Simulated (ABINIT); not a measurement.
Related calculations, starting from SiO2 (Stishovite).

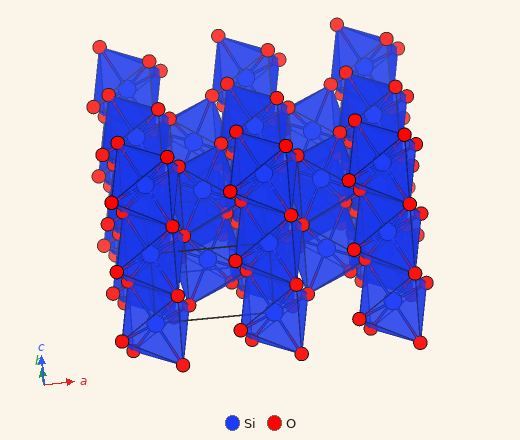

The structure (silicon blue, oxygen red). 2×2×2 cells are drawn. Some periodic images of atoms are drawn too.

```cif
data_structure
_symmetry_space_group_name_H-M 'P 1'
_symmetry_Int_Tables_number 1
_cell_length_a 4.1773
_cell_length_b 4.1773
_cell_length_c 2.6652
_cell_angle_alpha 90.000
_cell_angle_beta 90.000
_cell_angle_gamma 90.000
_cell_volume 46.51
loop_
_atom_site_label
_atom_site_type_symbol
_atom_site_fract_x
_atom_site_fract_y
_atom_site_fract_z
_atom_site_occupancy
Si1 Si 0.00000 0.00000 0.00000 1
Si2 Si 0.50000 0.50000 0.50000 1
O3 O 0.30590 0.30590 0.00000 1
O4 O 0.19410 0.80590 0.50000 1
O5 O 0.69410 0.69410 0.00000 1
O6 O 0.80590 0.19410 0.50000 1
```

The cell and positions come from the Crystallography Open Database and are kept as given unless a step says otherwise.

One G0W0 run on PBE (4×4×4 mesh, 115 bands, screening to 130.6 eV, Godby-Needs plasmon pole) corrected all points of the mesh. The rows give the highest filled level at some of them and its correction, each set counted from its own valence top. Program: ABINIT 10.8.3.

| k point | PBE level (eV) | correction (eV) |
| --- | --- | --- |
| (0.000, 0.000, 0.500) | -2.667 | -0.452 |
| (0.250, 0.000, 0.500) | -2.243 | -0.381 |
| (0.500, 0.000, 0.500) | -1.749 | -0.302 |
| (0.500, 0.000, 0.000) | -1.065 | -0.140 |
| (0.000, 0.000, 0.250) | -0.7838 | -0.172 |
| Γ | 0 | 0.000 |

Fit the values against the PBE level by a straight line and predict the withheld point, (0.500, 0.500, 0.500) (PBE level = -1.547). How good is the prediction?

Least squares: the means are x = -1.418 and y = -0.241 eV; Σ(x − x̄)(y − ȳ) = 0.8204 and Σ(x − x̄)² = 4.887, so the slope is 0.1679.

correction: -0.003 +0.1679 x eV, with an r.m.s. residual of 0.023 eV. It predicts -0.263 eV; the run gave -0.263 eV, a miss of +0.000 eV, 0 % of the range of the series. The miss is well under the scatter of the fit, which is partly luck.

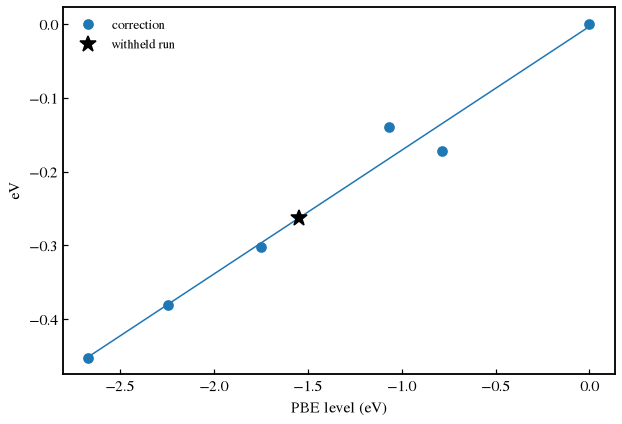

The fit and the withheld run.

A rigid shift has slope zero. Here the highest filled band is stretched by 16.8 %, and over these points the correction spans 0.45 eV.

Limits: not at the basis limit; coarse k mesh.

Wall times in the study that this comes from, which may hold more runs than are used here (ABINIT, PBE, SiO2, 6 atoms, cutoff 36 Ha), all on 8 MPI ranks of Arm Neoverse V1, shared host:

| run | k-mesh | bands | screening cutoff | frequencies | wall time |
| --- | --- | --- | --- | --- | --- |
| SCF | 6×6×8 | – | – | – | 23 s |
| states at fixed density | 4×4×4 | 123 | – | – | 86 s |
| screening | 4×4×4 | 115 | 4.8 Ha | plasmon pole | 49 s |
| G0W0 self-energy | 4×4×4 | 115 | 4.8 Ha | plasmon pole | 3.8 min |

Each time is that of one step. Some steps read the files of earlier runs, which need not all be listed here.

[Paths, hosts, dates, memory and timing lines, banners, echoed tables and standing remarks are left out of the program output.]

[Logs are printed without paths, hosts, clocks, repeated set-up lines and the standing remarks that a program may print on its own settings, such as how far it seeks lower states.]

[Runs of the session that timed out or met a known fault of the program may be left out.]

[Hosts, paths, dates, database ids (printed as entryN), source tags and the programs' standing remarks are cut or masked in the printed files.]

[G0W0 gaps are taken among the corrected bands and points alone; a level outside them can change the order at an edge.]

[Where the unnamed code stands beside ABINIT at settings called matched, ABINIT's density can come from a denser mesh and the files from another edition; pairs whose starting gaps differed by over 0.03 eV were left out, so agreement reads better than it is.]
